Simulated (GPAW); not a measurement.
## Quasiparticle gap of GaP (P6_3mc) in GPAW

How does a plane-wave GW calculation on GaP (P6_3mc) run from the first input to the gap?

Method: LDA and many-body steps on it, plane waves, in GPAW 26.7.0.

## (1) Starting point

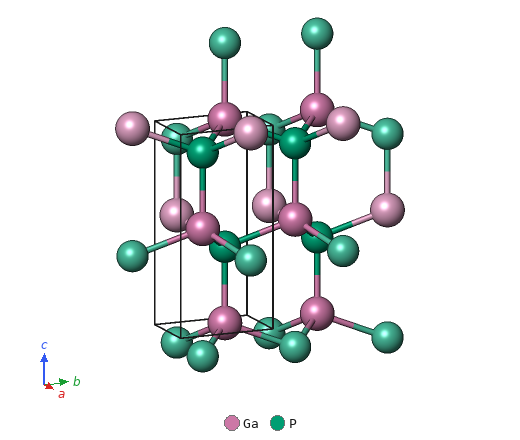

The cell as given, slightly off an axis (gallium pink, phosphorus teal). 1×2×1 cells are drawn. Some periodic images of atoms are drawn too.

The cell and positions are those that the Materials Project relaxed with its own functionals (PBE, PBE+U or r2SCAN), kept fixed. This is not the form that GaP usually takes at ambient conditions.

## (2) Ground state

This step: GPAW 26.7.0; DFT, LDA, plane waves, PAW.

The ground-state density comes first.

run.py reads:

```python
import json
import numpy as np
from gpaw.mpi import world
from ase import Atoms
from gpaw import GPAW, PW, FermiDirac

atoms = Atoms(['Ga', 'Ga', 'P', 'P'],
    cell=[[3.8417188846, 0.0000000000, 0.0000000000],
      [-1.9208594423, 3.3270261483, 0.0000000000],
      [0.0000000000, 0.0000000000, 6.3329327300]],
    scaled_positions=[[0.6666666667, 0.3333333333, 0.5000544900],
      [0.3333333333, 0.6666666667, 0.0000544900],
      [0.6666666667, 0.3333333333, 0.8739455100],
      [0.3333333333, 0.6666666667, 0.3739455100]],
    pbc=(True, True, True))
calc = GPAW(mode=PW(450),
    xc='LDA',
    kpts={'size': (6, 6, 4), 'gamma': True},
    occupations=FermiDirac(0.001),
    nbands=-8,
    convergence={'density': 1e-6, 'bands': -3},
    maxiter=100,
    txt='gs.txt')
atoms.calc = calc
res = {'energy': atoms.get_potential_energy()}
kpts = calc.get_ibz_k_points()
res['kpts'] = kpts
res['eigenvalues'] = [calc.get_eigenvalues(kpt=k) for k in range(len(kpts))]
res['n_electrons'] = calc.get_number_of_electrons()
calc.write('gs.gpw')

if world.rank == 0:
    with open('result.json', 'w') as f:
        json.dump(res, f, default=lambda x: x.tolist())
```

Run with:

```console
> mpirun -n 4 gpaw python run.py
```

Numbers of over 12 decimals in the logs are rounded to 6 here.

What it wrote:

```text
__  _  _
 | _ |_)|_||  |
 |__||  | ||/\| - 26.7.0

Input parameters:
  mode=PW(ecut=450.000000),
  convergence={'density': 1e-06, 'bands': -3},
  kpts=MonkhorstPack(size=(6, 6, 4), gamma=True),
  maxiter=100,
  nbands=-8,
  occupations=Occupations(name='fermi-dirac', width=0.001, fixmagmom=False),
  xc=XC(name='LDA')
  [... matrices ...]
Diagonalizing LCAO Hamiltonian
Converting LCAO to pw mode

            P

            Ga
        P

        Ga

Atoms  # Å, Bohr magnetons
|   | symbol |         x |        y |        z |    initial magnetic moments |
| 0 |     Ga |  1.920859 | 1.109009 | 3.166811 | ( 0.0000,  0.0000,  0.0000) |
| 1 |     Ga | -0.000000 | 2.218017 | 0.000345 | ( 0.0000,  0.0000,  0.0000) |
| 2 |      P |  1.920859 | 1.109009 | 5.534638 | ( 0.0000,  0.0000,  0.0000) |
| 3 |      P | -0.000000 | 2.218017 | 2.368172 | ( 0.0000,  0.0000,  0.0000) |

Unit cell  # Å
| periodic |         x |        y |        z |  lengths |     angles |
|      yes |  3.841719 | 0.000000 | 0.000000 | 3.841719 |  90.000000 |
|      yes | -1.920859 | 3.327026 | 0.000000 | 3.841719 |  90.000000 |
|      yes |  0.000000 | 0.000000 | 6.332933 | 6.332933 | 120.000000 |

Number of symmetries: 6
Symmetry operations  # r_c * U_cc + t_c -> r_c
|   | kind |            matrix            |
| 0 |  σ   |  1, 1, 0,  0,-1, 0,  0, 0, 1 |
| 1 |  E   |  1, 0, 0,  0, 1, 0,  0, 0, 1 |
| 2 |  C3  |  0, 1, 0, -1,-1, 0,  0, 0, 1 |
| 3 |  σ   |  0,-1, 0, -1, 0, 0,  0, 0, 1 |
| 4 |  σ   | -1, 0, 0,  1, 1, 0,  0, 0, 1 |
| 5 |  C3  | -1,-1, 0,  1, 0, 0,  0, 0, 1 |

BZ-sampling:
  Number of BZ points: 144
  Number of IBZ points: 24

  Monkhorst-Pack size: [6, 6, 4]
  Monkhorst-Pack shift: [0.083333, 0.083333, 0.125]

K-points  # in reciprocal-cell coordinates
|     |                                coordinates |     weight |
|   0 | (  0.00000000,   0.00000000,   0.00000000) | 0.00694444 |
|   1 | (  0.00000000,   0.00000000,   0.25000000) | 0.01388889 |
|   2 | (  0.00000000,   0.00000000,   0.50000000) | 0.00694444 |
|   3 | (  0.16666667,   0.00000000,  -0.25000000) | 0.04166667 |
|   4 | (  0.16666667,   0.00000000,   0.00000000) | 0.04166667 |
|   5 | (  0.16666667,   0.00000000,   0.25000000) | 0.04166667 |
|   6 | (  0.16666667,   0.00000000,   0.50000000) | 0.04166667 |
|   7 | (  0.33333333,  -0.16666667,   0.00000000) | 0.04166667 |
|   8 | (  0.33333333,  -0.16666667,   0.25000000) | 0.08333333 |
|   9 | (  0.33333333,  -0.16666667,   0.50000000) | 0.04166667 |
| ... |                                            |            |
|  23 | (  0.50000000,   0.50000000,   0.50000000) | 0.02083333 |

Plane wave coefficients: 1786
Cutoff: 450.000000 eV

Spin-components: 1 (collinear spins)
Bands:           16
Projectors:      20
Spin-degeneracy: 2
Datatype:        complex128

  Storage: CPU
  Wave functions: 10_819_584 bytes (2_704_896 per core)
  Projectors: 15_553_152 bytes (3_888_288 per core)
  [... matrices ...]
Parallelization:
  kpt:    4
  domain: 1
  band:   1

Density:
  Valence electrons: 16.0
  Components: 1
  Grid points: [20 20 32]
  Charge: 0.0  # |e|

Potential:
  Grid points: [20 20 32]

species:
  Ga:
    name:    Gallium
    Z:       31.0
    valence: 3
    core:    28
    charge:  0.0  # [|e|]
    compensation charges:
      type: gauss
      rc: 0.37  # [Å]
      lmax: 2
    cutoffs:
      filter: 2.06  # [Å]
      core: 4.17  # [Å]
    projectors
    | kind |    occ | energy [eV] | rcut [Å] |
    |   4s |  2.000 |      -9.167 |    1.164 |
    |   4p |  1.000 |      -2.734 |    1.164 |
    |    s |        |      18.045 |    1.164 |
    |    p |        |      24.478 |    1.164 |
    |    d |        |       0.000 |    1.164 |

    Using partial waves for Ga as LCAO basis

  P:
    name:    Phosphorus
    Z:       15.0
    valence: 5
    core:    10
    charge:  0.0  # [|e|]
    compensation charges:
      type: gauss
      rc: 0.30  # [Å]
      lmax: 2
    cutoffs:
      filter: 1.69  # [Å]
      core: 1.81  # [Å]
    projectors
    | kind |    occ | energy [eV] | rcut [Å] |
    |   3s |  2.000 |     -14.015 |    0.953 |
    |   3p |  3.000 |      -5.596 |    0.953 |
    |    s |        |      13.197 |    0.953 |
    |    p |        |      21.615 |    0.953 |
    |    d |        |       0.000 |    0.953 |

    Using partial waves for P as LCAO basis

Reference energy: -124161.323821  # eV

eigensolver:
  PPCG
  Converge bands: -3
  niter=2

density mixing:
  MSR1-Mixer
  Pratt-step length: 0.05
  Maximum mixing coefficient: 0.75
  Old densities: 10
  SVD Regularization: 0.005
  Good broyden scale: 1.0
  Trust region scale: 1.0
  Backstep threshold: 4.0
  History deletion threshold: 6.0
  Fourier metric: weight=20.0, sigma=0.015

occupation numbers:
  Fermi-Dirac:
    width: 0.0010  # eV

poisson solver:
  ecut: 3600.000000  # eV

xc functional:
  name: None

Initialization done in: 0.654 s

convergence criteria:
- Maximum integral of absolute [dens]ity change: 1e-06 electrons / valence electron
- Maximum [total energy] change in last 3 cyles: 0.0005 eV / valence electron
- Maximum integral of absolute [eigenst]ate change: 4e-08 eV^2 / valence electron
maximum number of iterations: 100

SCF iterations
|iter     |     time |      energy | eigst |  dens |
|iter:   1|  |  -21.105004 | +0.73 |       |
|iter:   2|  |  -21.035852 | -1.03 | -0.84 |
|iter:   3|  |  -20.680537 | -1.47 | -0.88 |
|iter:   4|  |  -20.674034 | -2.81 | -1.53 |
|iter:   5|  |  -20.673980c| -3.96 | -2.11 |
|iter:   6|  |  -20.674033c| -5.12 | -2.72 |
|iter:   7|  |  -20.674033c| -6.05 | -3.85 |
|iter:   8|  |  -20.674033c| -7.08 | -4.44 |
|iter:   9|  |  -20.674033c| -7.87c| -5.28 |
|iter:  10|  |  -20.674033c| -8.56c| -6.01c|

Converged in 10 steps
SCF loop duration: 1.723 s (0.172 s/step)
Energy contributions relative to reference atoms: (reference = -124161.323821)
  [... matrices ...]
Energy contributions:
  Kinetic:          48.272991
  Coulomb:         -42.638906
  Zero:              0.026331
  External:          0.000000
  Xc:              -26.334448
  Entropy:          -0.000000
  Spinorbit:         0.000000
  ----------------------------
  Free energy:     -20.674033
  Extrapolated:    -20.674033

dipole moment: (-0.000027, -0.000047, -12.729335)  # |e|*Ang

Fermi level: 5.256
Eigenvalues  # (at kpt = [0.000, 0.000, 0.000])
| band index |      eig [eV] | occ [0-2] |
|          0 |        -7.788 |     2.000 |
|          1 |        -5.855 |     2.000 |
|          2 |        -1.984 |     2.000 |
|          3 |         3.566 |     2.000 |
|          4 |         3.566 |     2.000 |
|          5 |         4.630 |     2.000 |
|          6 |         4.820 |     2.000 |
|          7 |         4.820 |     2.000 |
|          8 |         6.064 |     0.000 |
|          9 |         6.516 |     0.000 |
|         10 |         8.402 |     0.000 |
|         11 |         8.402 |     0.000 |
|         12 |         8.781 |     0.000 |
|         13 |        10.295 |     0.000 |
|         14 |        10.295 |     0.000 |
|         15 |        12.948 |     0.000 |

Gap: 1.244 eV
Transition (v -> c):
  (s=0, k=0, n=7, [0.00, 0.00, 0.00]) -> (s=0, k=0, n=8, [0.00, 0.00, 0.00])
No difference between direct/indirect transitions
# Writing to gs.gpw (mode='')
  [... matrices ...]
```

It took 3.9 s on 4 MPI ranks of Arm Neoverse V2, shared host; peak memory 0.62 GiB; 15 s of CPU time.

Numbers from this step:

```yaml
total_energy: -20.67 eV
gap: 1.244 eV
k_of_the_valence_top: 0, 0, 0
k_of_the_conduction_bottom: 0, 0, 0
least_direct_gap: 1.244 eV
```

The gap is direct, at Γ.

## (3) Bands along the symmetry lines

Levels along a band path, at the cheap level, show where the edges lie and whether the meshes to come will hold them.

run.py reads:

```python
import json
import numpy as np
from gpaw.mpi import world
from gpaw import GPAW

path = [[0.000000, 0.000000, 0.000000],
    [0.062500, 0.000000, 0.000000],
    [0.125000, 0.000000, 0.000000],
    [0.187500, 0.000000, 0.000000],
    [0.250000, 0.000000, 0.000000],
    [0.312500, 0.000000, 0.000000],
    [0.375000, 0.000000, 0.000000],
    [0.437500, 0.000000, 0.000000],
    [0.500000, 0.000000, 0.000000],
    [0.479167, 0.041667, 0.000000],
    [0.458333, 0.083333, 0.000000],
    [0.437500, 0.125000, 0.000000],
    [0.416667, 0.166667, 0.000000],
    [0.395833, 0.208333, 0.000000],
    [0.375000, 0.250000, 0.000000],
    [0.354167, 0.291667, 0.000000],
    [0.333333, 0.333333, 0.000000],
    [0.291667, 0.291667, 0.000000],
    [0.250000, 0.250000, 0.000000],
    [0.208333, 0.208333, 0.000000],
    [0.166667, 0.166667, 0.000000],
    [0.125000, 0.125000, 0.000000],
    [0.083333, 0.083333, 0.000000],
    [0.041667, 0.041667, 0.000000],
    [0.000000, 0.000000, 0.000000],
    [0.000000, 0.000000, 0.062500],
    [0.000000, 0.000000, 0.125000],
    [0.000000, 0.000000, 0.187500],
    [0.000000, 0.000000, 0.250000],
    [0.000000, 0.000000, 0.312500],
    [0.000000, 0.000000, 0.375000],
    [0.000000, 0.000000, 0.437500],
    [0.000000, 0.000000, 0.500000],
    [0.062500, 0.000000, 0.500000],
    [0.125000, 0.000000, 0.500000],
    [0.187500, 0.000000, 0.500000],
    [0.250000, 0.000000, 0.500000],
    [0.312500, 0.000000, 0.500000],
    [0.375000, 0.000000, 0.500000],
    [0.437500, 0.000000, 0.500000],
    [0.500000, 0.000000, 0.500000],
    [0.479167, 0.041667, 0.500000],
    [0.458333, 0.083333, 0.500000],
    [0.437500, 0.125000, 0.500000],
    [0.416667, 0.166667, 0.500000],
    [0.395833, 0.208333, 0.500000],
    [0.375000, 0.250000, 0.500000],
    [0.354167, 0.291667, 0.500000],
    [0.333333, 0.333333, 0.500000],
    [0.291667, 0.291667, 0.500000],
    [0.250000, 0.250000, 0.500000],
    [0.208333, 0.208333, 0.500000],
    [0.166667, 0.166667, 0.500000],
    [0.125000, 0.125000, 0.500000],
    [0.083333, 0.083333, 0.500000],
    [0.041667, 0.041667, 0.500000],
    [0.000000, 0.000000, 0.500000],
    [0.500000, 0.000000, 0.500000],
    [0.500000, 0.000000, 0.437500],
    [0.500000, 0.000000, 0.375000],
    [0.500000, 0.000000, 0.312500],
    [0.500000, 0.000000, 0.250000],
    [0.500000, 0.000000, 0.187500],
    [0.500000, 0.000000, 0.125000],
    [0.500000, 0.000000, 0.062500],
    [0.500000, 0.000000, 0.000000],
    [0.333333, 0.333333, 0.500000],
    [0.333333, 0.333333, 0.437500],
    [0.333333, 0.333333, 0.375000],
    [0.333333, 0.333333, 0.312500],
    [0.333333, 0.333333, 0.250000],
    [0.333333, 0.333333, 0.187500],
    [0.333333, 0.333333, 0.125000],
    [0.333333, 0.333333, 0.062500],
    [0.333333, 0.333333, 0.000000]]
calc = GPAW('gs.gpw').fixed_density(kpts=path,
    symmetry='off',
    nbands=18,
    convergence={'bands': 14},
    txt='bands.txt')
res = {}
kpts = calc.get_ibz_k_points()
res['kpts'] = kpts
res['eigenvalues'] = [calc.get_eigenvalues(kpt=k) for k in range(len(kpts))]
res['n_electrons'] = calc.get_number_of_electrons()

if world.rank == 0:
    with open('result.json', 'w') as f:
        json.dump(res, f, default=lambda x: x.tolist())
```

Run with:

```console
> mpirun -n 4 gpaw python run.py
```

What it wrote:

```text
Diagonalizing LCAO Hamiltonian
Converting LCAO to pw mode
convergence criteria:
- Maximum integral of absolute [eigenst]ate change: 4e-08 eV^2 / valence electron
maximum number of iterations: 100

SCF iterations
|iter     |     time |      energy | eigst |  dens |
|iter:   1|  |             | +0.82 |       |
|iter:   2|  |             | -0.78 |       |
|iter:   3|  |             | -2.12 |       |
[...]
|iter:   7|  |             | -5.91 |       |
|iter:   8|  |             | -6.86 |       |
|iter:   9|  |             | -7.72c|       |
SCF steps: 9
  __  _  _
 | _ |_)|_||  |
 |__||  | ||/\| - 26.7.0

Input parameters:
  mode=PW(ecut=450.000000),
  convergence={'bands': 14},
  gpts=array([20, 20, 32]),
  kpts=KPoints(kpts=array([[0.      , 0.      , 0.      ],
         [0.0625  , 0.      , 0.      ],
         [0.125   , 0.      , 0.      ],
         [0.1875  , 0.      , 0.      ],
[...]
[0.479167, 0.041667, 0.      ],
         [0.458333, 0.083333, 0.      ],
[...]
[0.416667, 0.166667, 0.      ],
[...]
[0.5     , 0.      , 0.0625  ],
         [0.5     , 0.      , 0.      ],
[...]
[0.333333, 0.333333, 0.125   ],
         [0.333333, 0.333333, 0.0625  ],
         [0.333333, 0.333333, 0.      ]])),
  maxiter=100,
  nbands=18,
  occupations=Occupations(name='fermi-dirac', width=0.001, fixmagmom=False),
  parallel={},
  symmetry=Symmetry(point_group=False, time_reversal=False),
  xc=XC(name='LDA')
  [... matrices ...]
timing:  # [seconds]
  Total: 0.024  # ━━━━━━━━━━━━━━━━━━━━━━━━━━━━━━━━━━━━━━━━━━━━━━━━━━━━━━━━━━━
```

It took 6.7 s on 4 MPI ranks; peak memory 0.71 GiB.

Numbers from this step:

* gap: 1.244 eV
* k of the valence top: 0, 0, 0
* k of the conduction bottom: 0, 0, 0
* least direct gap: 1.244 eV

The gap is 1.244 eV, as in the run before at this level.

Electronic bands along the path, in eV, zero at the top of the highest filled band; v1 is the highest filled band, c1 the lowest empty one:

```tsv
point	v4	v3	v2	v1	c1	c2	c3	c4
Γ	-1.25	-0.19	0.00	0.00	1.24	1.70	3.58	3.58
M	-4.24	-2.76	-2.53	-1.22	1.39	2.78	3.71	4.57
K	-4.74	-3.17	-3.17	-2.92	2.07	4.94	4.94	6.69
Γ	-1.25	-0.19	0.00	0.00	1.24	1.70	3.58	3.58
A	-0.71	-0.71	-0.71	-0.71	2.03	2.03	4.36	4.36
L	-2.20	-2.20	-2.12	-2.12	1.56	1.56	2.94	2.94
H	-4.02	-4.02	-1.75	-1.75	2.38	2.38	4.70	4.70
A	-0.71	-0.71	-0.71	-0.71	2.03	2.03	4.36	4.36
jump to L	-2.20	-2.20	-2.12	-2.12	1.56	1.56	2.94	2.94
M	-4.24	-2.76	-2.53	-1.22	1.39	2.78	3.71	4.57
jump to H	-4.02	-4.02	-1.75	-1.75	2.38	2.38	4.70	4.70
K	-4.74	-3.17	-3.17	-2.92	2.07	4.94	4.94	6.69
```

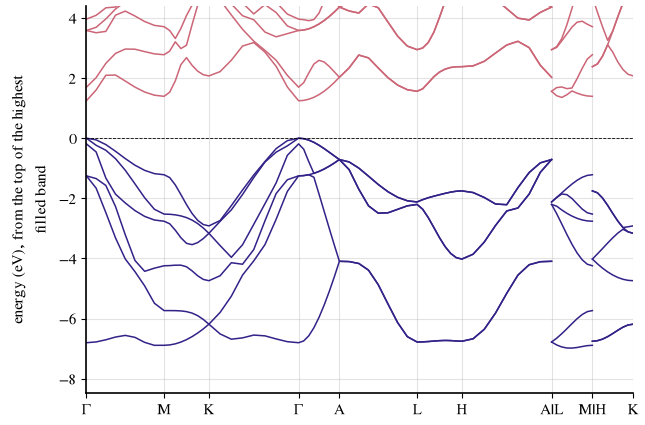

Electronic bands along the path; lines of filled and empty bands in two colours.

## (4) Empty states on the mesh, 3×3×2 mesh, 193 bands

The sums over transitions need many empty states on a uniform mesh; this step solves for them.

run.py reads:

```python
import json
import numpy as np
from gpaw.mpi import world
from gpaw import GPAW

calc = GPAW('gs.gpw').fixed_density(kpts={'size': (3, 3, 2), 'gamma': True},
    parallel={'domain': 1, 'band': 1},
    txt='nscf.txt')
calc.diagonalize_full_hamiltonian(nbands=193)
calc.write('full.gpw', mode='all')
res = {}
kpts = calc.get_ibz_k_points()
res['kpts'] = kpts
res['eigenvalues'] = [calc.get_eigenvalues(kpt=k) for k in range(len(kpts))]
res['n_electrons'] = calc.get_number_of_electrons()

if world.rank == 0:
    with open('result.json', 'w') as f:
        json.dump(res, f, default=lambda x: x.tolist())
```

Run with:

```console
> mpirun -n 4 gpaw python run.py
```

What it wrote:

```text
Diagonalizing LCAO Hamiltonian
Converting LCAO to pw mode
convergence criteria:
- Maximum integral of absolute [eigenst]ate change: 4e-08 eV^2 / valence electron
maximum number of iterations: 100

SCF iterations
|iter     |     time |      energy | eigst |  dens |
|iter:   1|  |             | +0.70 |       |
|iter:   2|  |             | -0.88 |       |
|iter:   3|  |             | -1.90 |       |
[...]
|iter:   8|  |             | -6.28 |       |
|iter:   9|  |             | -7.11 |       |
|iter:  10|  |             | -7.79c|       |
SCF steps: 10
  __  _  _
 | _ |_)|_||  |
 |__||  | ||/\| - 26.7.0

Input parameters:
  mode=PW(ecut=450.000000),
  convergence={'density': 1e-06, 'bands': -3},
  gpts=array([20, 20, 32]),
  kpts=MonkhorstPack(size=(3, 3, 2), gamma=True),
  maxiter=100,
  nbands=16,
  occupations=Occupations(name='fermi-dirac', width=0.001, fixmagmom=False),
  parallel={'domain': 1, 'band': 1},
  xc=XC(name='LDA')
Matrix size: 1761x1761
# Writing to full.gpw (mode='all')
  [... matrices ...]

timing:  # [seconds]
  Total: 11.615  # ━━━━━━━━━━━━━━━━━━━━━━━━━━━━━━━━━━━━━━━━━━━━━━━━━━━━━━━━━━
```

Elapsed: 14 s, on 4 MPI ranks; peak memory 1.4 GiB; 56 s of CPU time.

Numbers from this step:

- gap: 1.244 eV
- k of the valence top: 0, 0, 0
- k of the conduction bottom: 0, 0, 0
- least direct gap: 1.244 eV
- k points computed: 6
- lowest point of the top converged band, above the valence top: 89.3293 eV

On this mesh the gap is 1.244 eV.

(Part 1 of 2 ends here.)

[Paths, hosts, dates, memory and timing lines, banners, echoed tables and standing remarks are left out of the program output.]

[Logs are printed without paths, hosts, clocks, repeated set-up lines and the standing remarks that a program may print on its own settings, such as how far it seeks lower states.]

[Runs of the session that timed out or met a known fault of the program may be left out.]

[Hosts, paths, dates, database ids (printed as entryN), source tags and the programs' standing remarks are cut or masked in the printed files.]
